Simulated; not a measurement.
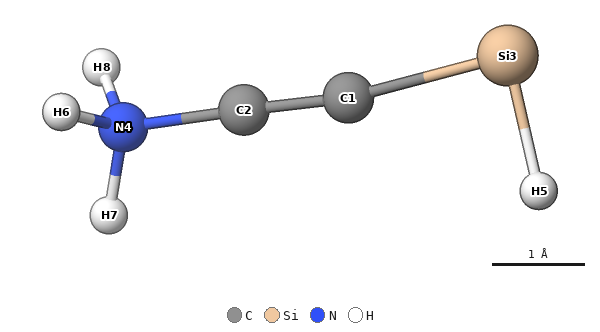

*The structure as given in the input (ball-and-stick view, seen at a tilt; atoms are numbered from 1 in the order of the input).*

Bond lengths as drawn: C–C 1.21 Å, C–N 1.40 Å, C–Si 1.89 Å, H–N 1.03 Å and H–Si 1.52 Å.

**C2H4NSi (charge +1): single-point calculation**

The run: single-point calculation of C2H4NSi, charge +1. Method and program: RKS B3LYP-D4/def2-TZVPP.

The geometry comes from this level: PBE0-D4/def2-TZVP.

**The program's output**
```
Functional definition: B3LYP
  name "B3LYP"
  cite "Stephens, Devlin, Chabalowski & Frisch, J. Phys. Chem. 98, 11623 (1994) doi:10.1021/j100096a001"
  cite "Becke, Phys. Rev. A 38, 3098 (1988) doi:10.1103/PhysRevA.38.3098"
  cite "Lee, Yang & Parr, Phys. Rev. B 37, 785 (1988) doi:10.1103/PhysRevB.37.785"
  cite "Vosko, Wilk & Nusair, Can. J. Phys. 58, 1200 (1980) doi:10.1139/p80-159"
  parameter a0 = 0.2
  parameter ax = 0.72
  parameter ac = 0.81
  exchange = (1 - a0 - ax)*slater_x + ax*b88_x + a0*exact_x
  correlation = (1 - ac)*vwn_rpa_c + ac*lyp_c
1042 factors; their error is unknown
mean field evaluation 1: about -11474.8709 eV, gradient 9.6e1 eV
mean field evaluation 2: about -11320.6253 eV, gradient 1.9e2 eV
mean field evaluation 4: about -11495.1674 eV, gradient 3.4e1 eV
mean field evaluation 8: about -11497.8520 eV, gradient 2.0e-1 eV
mean field evaluation 16: about -11497.8646 eV, gradient 1.3e-4 eV
mean field -11497.86463608 eV, -422.5387318433 hartree, gradient 1.8e-5 eV, S^2 0.000000; 0 other end points of the search recorded, 0 dependent functions left out
reference -11497.86487809 eV, -422.5387407372 hartree; 18, 18 occupied and 173, 173 virtual orbitals, 1042 factors
Total energy: -11498.06185989 eV, -422.5459796847 hartree
```

The run was set up as follows.

**Input file**
```yaml
crystal:
  periodic: [false, false, false]
  atoms:
    - {symbol: C, position_ang: [0.125426, 0.467841, 0.167770]}
    - {symbol: C, position_ang: [-0.269480, -0.623704, -0.168929]}
    - {symbol: Si, position_ang: [0.517754, 2.194714, 0.816741]}
    - {symbol: N, position_ang: [-0.695054, -1.893559, -0.574013]}
    - {symbol: H, position_ang: [1.846687, 2.160021, 0.086831]}
    - {symbol: H, position_ang: [-0.572859, -2.578558, 0.184523]}
    - {symbol: H, position_ang: [-0.165147, -2.237680, -1.386875]}
    - {symbol: H, position_ang: [-1.693184, -1.896472, -0.826154]}
basis:
  gaussian: {orbitals: def2-TZVPP}
total_charge: 1
hamiltonian: {xc: {name: B3LYP}, dispersion: d4}
```

Launched with:
```bash
dft run in.yaml --threads 2 --pin off --events-out ev --progress --plain --max-ram 4352MiB
```

**Summary**

- outcome: converged
- total energy: −11498.0619 eV
- mean-field energy: −11497.8649 eV
- dispersion energy: −0.1970 eV
- SCF solution under orbital rotations: stable
- hardware: 2 threads of Intel Xeon @ 2.50GHz, 11 GiB of memory available, shared host
- wall time: 5 s (CPU time 9.6 s)
- peak memory: 0.39 GiB
